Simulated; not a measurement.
# AlGeF (triplet): from Hartree-Fock to the top rungs at distance Al2–Ge3 = 5.341 Å, cc-pVDZ

Aim: climb from Hartree-Fock through coupled cluster and multireference methods for AlGeF (triplet) at one geometry and basis, and see what each rung misses.

Program: an electronic-structure code, Gaussian basis. Level of theory: cc-pVDZ, core rule «outside noble gas», up to 20 orbitals frozen. These are calculated values, not measurements.

Plan: UHF; CCSD(T) on ROHF; CCSD(T) on UHF; BCCD(T) on ROHF; CISD; CCSDT(Q) on ROHF; CCSDT(Q) on UHF; CASSCF and MRCISD+Q, 4 electrons in 4 orbitals; CASSCF and NEVPT2, 4 electrons in 4 orbitals.

36 further runs of the same task are left out: 11 for a known fault of the program, 18 that didn't finish, 7 set aside as unsound or not needed.

**1. The system**

The geometry derives from a PBE0/def2-TZVP stationary point (not a proven minimum). One bond is set to the value named and the two fragments are kept rigid. No spin-orbit coupling is included. The filled d shell of Ge may be among the frozen orbitals whatever the setting's name suggests; the logs give the count.

3 atoms, charge 0, spin multiplicity 3.

Atoms are counted from 1 here; the program's logs count them from 0.

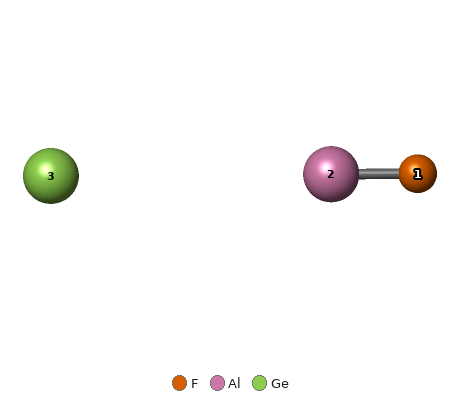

The structure; fluorine orange, aluminium pink, germanium green; atoms are numbered from 1 in the order of the file.

Coordinates:

```xyz
3
AlFGe
F     0.0000    0.0000   -2.8791
Al    0.0000    0.0000   -1.2309
Ge    0.0000    0.0000    4.1101
```

In the tables R marks a restricted open-shell determinant and U an unrestricted one; 'pair' is the active space of 4 electrons in 4 orbitals; energies count from the table's Hartree-Fock row.

**2. UHF**

File in.yaml:

```yaml
crystal:
  periodic: [false, false, false]
  atoms:
    - {symbol: F, position_ang: [0.000000, 0.000000, -2.879133]}
    - {symbol: Al, position_ang: [0.000000, 0.000000, -1.230933]}
    - {symbol: Ge, position_ang: [0.000000, 0.000000, 4.110067]}
basis:
  gaussian: {orbitals: cc-pVDZ}
magnetization: {spin_polarized: true, initial_magnetization: 2}
hamiltonian: {xc: hf}
output: {orbitals: {seedname: orbitals}}
```

Command:

```sh
dft run in.yaml --threads 1 --pin off --events-out ev --progress --plain --max-ram 2393MiB
```

The program printed:

```text
Functional definition: HF
  name "HF"
  cite "Fock, Z. Phys. 61, 126 (1930) doi:10.1007/BF01340294"
  parent pbe
  exchange = exact_x
  correlation = 0
640 factors; integrals over basis functions are off by at most 8.8e-4 eV
mean field evaluation 1: about -65760.1533 eV, gradient 2.1e1 eV
mean field evaluation 2: about -65760.1563 eV, gradient 2.1e1 eV
mean field evaluation 4: about -65762.0890 eV, gradient 1.6e0 eV
mean field evaluation 8: about -65762.1299 eV, gradient 1.6e-3 eV
mean field evaluation 16: about -65762.1302 eV, gradient 1.0e-1 eV
mean field evaluation 32: about -65762.1480 eV, gradient 3.0e-5 eV
mean field evaluation 64: about -65761.5781 eV, gradient 2.7e0 eV
mean field evaluation 96: about -65762.1299 eV, gradient 1.4e-2 eV
mean field -65762.14799915 eV, -2416.7143637839 hartree, gradient 3.0e-6 eV, S^2 2.008978; 2 other end points of the search recorded, 0 dependent functions left out
reference -65762.14799915 eV, -2416.7143637839 hartree; 28, 26 occupied and 31, 33 virtual orbitals, 640 factors
Total energy: -65762.14799915 eV, -2416.7143637839 hartree
```

Wall time 4.2 s (1 thread of Intel Xeon Platinum 8488C, shared host).

From the report: ⟨S²⟩ of the determinant 2.009 (pure triplet: 2.00).

**3. CCSD(T) on ROHF**

in.yaml: that of step 2 with these lines changed.

```diff
@@ -8,4 +8,3 @@
   gaussian: {orbitals: cc-pVDZ}
-magnetization: {spin_polarized: true, initial_magnetization: 2}
-hamiltonian: {xc: hf}
-output: {orbitals: {seedname: orbitals}}
+magnetization: {spin_polarized: false, initial_magnetization: 2}
+correlation: {method: ccsd_t, electrons: outside_noble_gas}
```

Same command.

The program printed:

```text
Functional definition: HF
  name "HF"
  cite "Fock, Z. Phys. 61, 126 (1930) doi:10.1007/BF01340294"
  parent pbe
  exchange = exact_x
  correlation = 0
640 factors; integrals over basis functions are off by at most 8.8e-4 eV
mean field evaluation 1: about -65760.0541 eV, gradient 3.0e1 eV
mean field evaluation 2: about -65760.0569 eV, gradient 3.0e1 eV
mean field evaluation 4: about -65762.0252 eV, gradient 1.3e0 eV
mean field evaluation 8: about -65762.0369 eV, gradient 7.5e-4 eV
mean field evaluation 16: about -65762.0456 eV, gradient 1.8e-1 eV
mean field evaluation 32: about -65762.0546 eV, gradient 2.1e-8 eV
mean field evaluation 64: about -65762.0546 eV, gradient 1.1e-2 eV
mean field evaluation 96: about -65762.0369 eV, gradient 1.3e-3 eV
mean field evaluation 128: about -65762.0546 eV, gradient 1.5e-3 eV
mean field -65762.05458415 eV, -2416.7109308460 hartree, gradient 1.6e-9 eV, S^2 2.000000; 8 other end points of the search recorded, 0 dependent functions left out
mean field evaluation 160: about -65762.1326 eV, gradient 6.8e-2 eV
mean field evaluation 192: about -65761.9511 eV, gradient 1.3e0 eV
determinant -65762.05458415 eV, -2416.7109308460 hartree, with singles and doubles -65770.41528635 eV, -2417.0181809847 hartree
determinant -65762.03687019 eV, -2416.7102798699 hartree, with singles and doubles -65770.40492947 eV, -2417.0178003765 hartree
determinant -65762.05458415 eV, -2416.7109308460 hartree, with singles and doubles -65770.41551193 eV, -2417.0181892745 hartree
determinant -65762.03687019 eV, -2416.7102798699 hartree, with singles and doubles -65770.40513078 eV, -2417.0178077744 hartree
20 core orbitals not correlated: weight in the atoms' cores, before any rotation towards them, 1.000 or more for the frozen orbitals, at most 0.000 for the correlated occupied ones
reference -65762.05458415 eV, -2416.7109308460 hartree; 8, 6 occupied and 31, 33 virtual orbitals, 640 factors
second order -7.51764193 eV of doubles, -0.05300338 eV of singles
cycle   1  -8.36092736 eV  change    4.2e-7 eV  update   1.7e-6
perturbative correction -0.13694841 eV, -0.0050327614 hartree
Total energy: -65770.55245992 eV, -2417.0232220205 hartree
```

Run time: 13 s. Hardware: 1 thread of Intel Xeon Platinum 8488C, shared host.

From the report: correlation -8.4979 eV; T1 0.018; largest double amplitude 0.11.

**4. CCSD(T) on UHF**

in.yaml: that of step 3 with these lines changed.

```diff
@@ -8,3 +8,3 @@
   gaussian: {orbitals: cc-pVDZ}
-magnetization: {spin_polarized: false, initial_magnetization: 2}
+magnetization: {spin_polarized: true, initial_magnetization: 2}
 correlation: {method: ccsd_t, electrons: outside_noble_gas}
```

Same command.

The program printed:

```text
Functional definition: HF
  name "HF"
  cite "Fock, Z. Phys. 61, 126 (1930) doi:10.1007/BF01340294"
  parent pbe
  exchange = exact_x
  correlation = 0
640 factors; integrals over basis functions are off by at most 8.8e-4 eV
mean field evaluation 1: about -65760.1533 eV, gradient 2.1e1 eV
mean field evaluation 2: about -65760.1563 eV, gradient 2.1e1 eV
mean field evaluation 4: about -65762.0890 eV, gradient 1.6e0 eV
mean field evaluation 8: about -65762.1299 eV, gradient 1.6e-3 eV
mean field evaluation 16: about -65762.1302 eV, gradient 1.0e-1 eV
mean field evaluation 32: about -65762.1480 eV, gradient 1.2e-6 eV
mean field evaluation 64: about -65762.1480 eV, gradient 1.3e-2 eV
mean field evaluation 96: about -65762.0501 eV, gradient 2.2e0 eV
mean field evaluation 128: about -65759.3091 eV, gradient 5.0e-4 eV
mean field evaluation 160: about -65759.3195 eV, gradient 2.0e-3 eV
mean field evaluation 192: about -65759.3090 eV, gradient 1.1e-3 eV
mean field evaluation 224: about -65759.2715 eV, gradient 1.9e-2 eV
mean field evaluation 256: about -65759.0285 eV, gradient 3.4e0 eV
mean field evaluation 288: about -65762.1299 eV, gradient 8.9e-4 eV
mean field evaluation 320: about -65759.2999 eV, gradient 1.1e-2 eV
mean field evaluation 352: about -65759.2674 eV, gradient 4.2e-1 eV
mean field evaluation 384: about -65759.3090 eV, gradient 1.9e-4 eV
mean field -65762.14799915 eV, -2416.7143637839 hartree, gradient 9.2e-7 eV, S^2 2.008978; 19 other end points of the search recorded, 0 dependent functions left out
determinant -65762.14799915 eV, -2416.7143637839 hartree, with singles and doubles -65770.42662205 eV, -2417.0185975641 hartree
determinant -65762.12992178 eV, -2416.7136994527 hartree, with singles and doubles -65770.41625258 eV, -2417.0182164929 hartree
determinant -65759.31946620 eV, -2416.6104171153 hartree, with singles and doubles -65766.72007154 eV, -2416.8823843452 hartree
determinant -65759.30907000 eV, -2416.6100350618 hartree, with singles and doubles -65766.70590335 eV, -2416.8818636739 hartree
determinant -65759.30899427 eV, -2416.6100322790 hartree, with singles and doubles -65766.71034481 eV, -2416.8820268944 hartree
determinant -65759.29991295 eV, -2416.6096985463 hartree, with singles and doubles -65766.69730430 eV, -2416.8815476646 hartree
determinant -65759.27150046 eV, -2416.6086544068 hartree, with singles and doubles -65766.67200330 eV, -2416.8806178698 hartree
determinant -65759.26986689 eV, -2416.6085943742 hartree, with singles and doubles -65766.67021969 eV, -2416.8805523234 hartree
determinant -65762.14799915 eV, -2416.7143637839 hartree, with singles and doubles -65770.42691548 eV, -2417.0186083475 hartree
determinant -65762.12992178 eV, -2416.7136994527 hartree, with singles and doubles -65770.41651869 eV, -2417.0182262725 hartree
20 core orbitals not correlated: weight in the atoms' cores, before any rotation towards them, 1.000 or more for the frozen orbitals, at most 0.000 for the correlated occupied ones
reference -65762.14799915 eV, -2416.7143637839 hartree; 8, 6 occupied and 31, 33 virtual orbitals, 640 factors
second order -7.48976974 eV of doubles, -0.00000000 eV of singles
cycle   1  -8.27891388 eV  change    2.5e-6 eV  update   4.6e-6
perturbative correction -0.13496773 eV, -0.0049599724 hartree
Total energy: -65770.56188076 eV, -2417.0235682298 hartree
```

Wall time 30 s (1 thread of Intel Xeon Platinum 8488C, shared host).

From the report: ⟨S²⟩ of the determinant 2.009 (pure triplet: 2.00); correlation -8.4139 eV; T1 0.015; largest double amplitude 0.11.

**5. BCCD(T) on ROHF**

in.yaml: that of step 4 with these lines changed.

```diff
@@ -8,3 +8,3 @@
   gaussian: {orbitals: cc-pVDZ}
-magnetization: {spin_polarized: true, initial_magnetization: 2}
-correlation: {method: ccsd_t, electrons: outside_noble_gas}
+magnetization: {spin_polarized: false, initial_magnetization: 2}
+correlation: {method: bccd_t, electrons: outside_noble_gas}
```

Same command.

The program printed:

```text
Functional definition: HF
  name "HF"
  cite "Fock, Z. Phys. 61, 126 (1930) doi:10.1007/BF01340294"
  parent pbe
  exchange = exact_x
  correlation = 0
640 factors; integrals over basis functions are off by at most 8.8e-4 eV
mean field evaluation 1: about -65760.0541 eV, gradient 3.0e1 eV
mean field evaluation 2: about -65760.0569 eV, gradient 3.0e1 eV
mean field evaluation 4: about -65762.0252 eV, gradient 1.3e0 eV
mean field evaluation 8: about -65762.0369 eV, gradient 7.5e-4 eV
mean field evaluation 16: about -65762.0456 eV, gradient 1.8e-1 eV
mean field evaluation 32: about -65762.0546 eV, gradient 2.1e-8 eV
mean field evaluation 64: about -65762.0546 eV, gradient 1.1e-2 eV
mean field evaluation 96: about -65762.0369 eV, gradient 1.3e-3 eV
mean field evaluation 128: about -65762.0546 eV, gradient 1.5e-3 eV
mean field -65762.05458415 eV, -2416.7109308460 hartree, gradient 1.6e-9 eV, S^2 2.000000; 8 other end points of the search recorded, 0 dependent functions left out
mean field evaluation 160: about -65762.1326 eV, gradient 6.8e-2 eV
mean field evaluation 192: about -65761.9511 eV, gradient 1.3e0 eV
determinant -65762.05458415 eV, -2416.7109308460 hartree, with singles and doubles -65770.41528635 eV, -2417.0181809847 hartree
determinant -65762.03687019 eV, -2416.7102798699 hartree, with singles and doubles -65770.40492947 eV, -2417.0178003765 hartree
determinant -65762.05458415 eV, -2416.7109308460 hartree, with singles and doubles -65770.41551193 eV, -2417.0181892745 hartree
determinant -65762.03687019 eV, -2416.7102798699 hartree, with singles and doubles -65770.40513078 eV, -2417.0178077744 hartree
20 core orbitals not correlated: weight in the atoms' cores, before any rotation towards them, 1.000 or more for the frozen orbitals, at most 0.000 for the correlated occupied ones
reference -65762.05458415 eV, -2416.7109308460 hartree; 8, 6 occupied and 31, 33 virtual orbitals, 640 factors
second order -7.51764193 eV of doubles, -0.05300338 eV of singles
cycle   1  -8.34057255 eV  change    2.0e-2 eV  update   1.0e-2
cycle   2  -8.34072716 eV  change   -1.5e-4 eV  update   3.1e-3
cycle   3  -8.34155426 eV  change   -8.3e-4 eV  update   1.0e-3
cycle   4  -8.34050332 eV  change    1.1e-3 eV  update   2.1e-4
cycle   5  -8.34051525 eV  change   -1.2e-5 eV  update   1.2e-4
cycle   6  -8.34059614 eV  change   -8.1e-5 eV  update   2.9e-5
cycle   7  -8.34061042 eV  change   -1.4e-5 eV  update   1.1e-5
perturbative correction -0.16210733 eV, -0.0059573345 hartree
Total energy: -65770.55730190 eV, -2417.0233999598 hartree
```

Run time: 11 s. Hardware: 1 thread of Intel Xeon Platinum 8488C, shared host.

From the report: correlation -8.5027 eV; largest double amplitude 0.11.

**6. CISD**

in.yaml: that of step 5 with these lines changed.

```diff
@@ -9,2 +9,2 @@
 magnetization: {spin_polarized: false, initial_magnetization: 2}
-correlation: {method: bccd_t, electrons: outside_noble_gas}
+correlation: {active_space: {ras: {orbitals: [6, 2, 31], electrons: 14, max_holes: 2, max_particles: 2}, fixed_orbitals: true}}
```

Same command.

The program printed:

```text
Functional definition: HF
  name "HF"
  cite "Fock, Z. Phys. 61, 126 (1930) doi:10.1007/BF01340294"
  parent pbe
  exchange = exact_x
  correlation = 0
640 factors; integrals over basis functions are off by at most 8.8e-4 eV
mean field evaluation 1: about -65760.0541 eV, gradient 3.0e1 eV
mean field evaluation 2: about -65760.0569 eV, gradient 3.0e1 eV
mean field evaluation 4: about -65762.0252 eV, gradient 1.3e0 eV
mean field evaluation 8: about -65762.0369 eV, gradient 7.5e-4 eV
mean field evaluation 16: about -65762.0456 eV, gradient 1.8e-1 eV
mean field evaluation 32: about -65762.0546 eV, gradient 2.1e-8 eV
mean field evaluation 64: about -65762.0168 eV, gradient 2.0e0 eV
mean field -65762.05458415 eV, -2416.7109308460 hartree, gradient 1.6e-9 eV, S^2 2.000000; 7 other end points of the search recorded, 0 dependent functions left out
reference -65762.05458415 eV, -2416.7109308460 hartree; 28, 26 occupied and 31, 33 virtual orbitals, 640 factors
state -65769.58973558 eV, -2416.9878425534 hartree
Total energy: -65769.58973558 eV, -2416.9878425534 hartree
```

It took 12 s on 1 thread of Intel Xeon Platinum 8488C, shared host.

From the report: 76,354 determinants.

**7. CCSDT(Q) on ROHF**

in.yaml: that of step 6 with these lines changed.

```diff
@@ -9,2 +9,2 @@
 magnetization: {spin_polarized: false, initial_magnetization: 2}
-correlation: {active_space: {ras: {orbitals: [6, 2, 31], electrons: 14, max_holes: 2, max_particles: 2}, fixed_orbitals: true}}
+correlation: {method: ccsdt_q, electrons: outside_noble_gas}
```

Launched as before.

The program printed:

```text
Functional definition: HF
  name "HF"
  cite "Fock, Z. Phys. 61, 126 (1930) doi:10.1007/BF01340294"
  parent pbe
  exchange = exact_x
  correlation = 0
1052 factors; integrals over basis functions are off by at most 2.6e-7 eV
mean field evaluation 1: about -65760.0203 eV, gradient 3.0e1 eV
mean field evaluation 2: about -65760.0459 eV, gradient 3.0e1 eV
mean field evaluation 4: about -65762.0183 eV, gradient 1.3e0 eV
mean field evaluation 8: about -65762.0366 eV, gradient 2.6e-1 eV
mean field evaluation 16: about -65762.0385 eV, gradient 1.3e-1 eV
mean field evaluation 32: about -65761.2852 eV, gradient 2.2e1 eV
mean field evaluation 64: about -65762.0469 eV, gradient 1.1e-1 eV
mean field evaluation 96: about -65762.0370 eV, gradient 7.6e-7 eV
mean field evaluation 128: about -65762.0548 eV, gradient 2.7e-4 eV
mean field evaluation 160: about -65762.0172 eV, gradient 1.4e0 eV
mean field -65762.05475519 eV, -2416.7109371316 hartree, gradient 1.3e-6 eV, S^2 2.000000; 8 other end points of the search recorded, 0 dependent functions left out
mean field evaluation 192: about -65762.1303 eV, gradient 1.0e-1 eV
mean field evaluation 224: about -65761.9498 eV, gradient 1.3e0 eV
determinant -65762.05475519 eV, -2416.7109371316 hartree, with singles and doubles -65770.41547613 eV, -2417.0181879590 hartree
determinant -65762.03704326 eV, -2416.7102862300 hartree, with singles and doubles -65770.40512071 eV, -2417.0178074044 hartree
determinant -65762.05475519 eV, -2416.7109371316 hartree, with singles and doubles -65770.41570202 eV, -2417.0181962603 hartree
determinant -65762.03704326 eV, -2416.7102862300 hartree, with singles and doubles -65770.40532198 eV, -2417.0178148008 hartree
mean field evaluation 256: about -65762.0548 eV, gradient 2.8e-6 eV
20 core orbitals not correlated: weight in the atoms' cores, before any rotation towards them, 1.000 or more for the frozen orbitals, at most 0.000 for the correlated occupied ones
reference -65762.05475519 eV, -2416.7109371316 hartree; 8, 6 occupied and 31, 33 virtual orbitals, 1052 factors
second order -7.51767341 eV of doubles, -0.05300339 eV of singles
cycle   1  -7.95204852 eV  change   -3.8e-1 eV  update   1.0e-1
cycle   2  -8.30462010 eV  change   -3.5e-1 eV  update   5.4e-2
cycle   3  -8.51220060 eV  change   -2.1e-1 eV  update   3.1e-2
cycle   4  -8.51463721 eV  change   -2.4e-3 eV  update   8.2e-3
cycle   5  -8.51261282 eV  change    2.0e-3 eV  update   4.5e-3
cycle   6  -8.51434655 eV  change   -1.7e-3 eV  update   1.4e-3
cycle   7  -8.51462261 eV  change   -2.8e-4 eV  update   6.2e-4
cycle   8  -8.51423635 eV  change    3.9e-4 eV  update   2.9e-4
cycle   9  -8.51414715 eV  change    8.9e-5 eV  update   1.3e-4
cycle  10  -8.51425615 eV  change   -1.1e-4 eV  update   6.4e-5
cycle  11  -8.51424966 eV  change    6.5e-6 eV  update   3.3e-5
cycle  12  -8.51426315 eV  change   -1.3e-5 eV  update   1.9e-5
cycle  13  -8.51426178 eV  change    1.4e-6 eV  update   9.9e-6
cycle  14  -8.51426585 eV  change   -4.1e-6 eV  update   7.2e-6
cycle  15  -8.51425946 eV  change    6.4e-6 eV  update   4.5e-6
cycle  16  -8.51425562 eV  change    3.8e-6 eV  update   2.6e-6
cycle  17  -8.51425489 eV  change    7.3e-7 eV  update   1.7e-6
perturbative correction -0.01346954 eV, -0.0004949965 hartree
Total energy: -65770.58247962 eV, -2417.0243252242 hartree
```

Wall time 62 s (1 thread of Intel Xeon Platinum 8488C, shared host); peak memory 0.67 GiB.

From the report: correlation -8.5277 eV; T1 0.017; largest double amplitude 0.11.

[end of part 1 of 2]
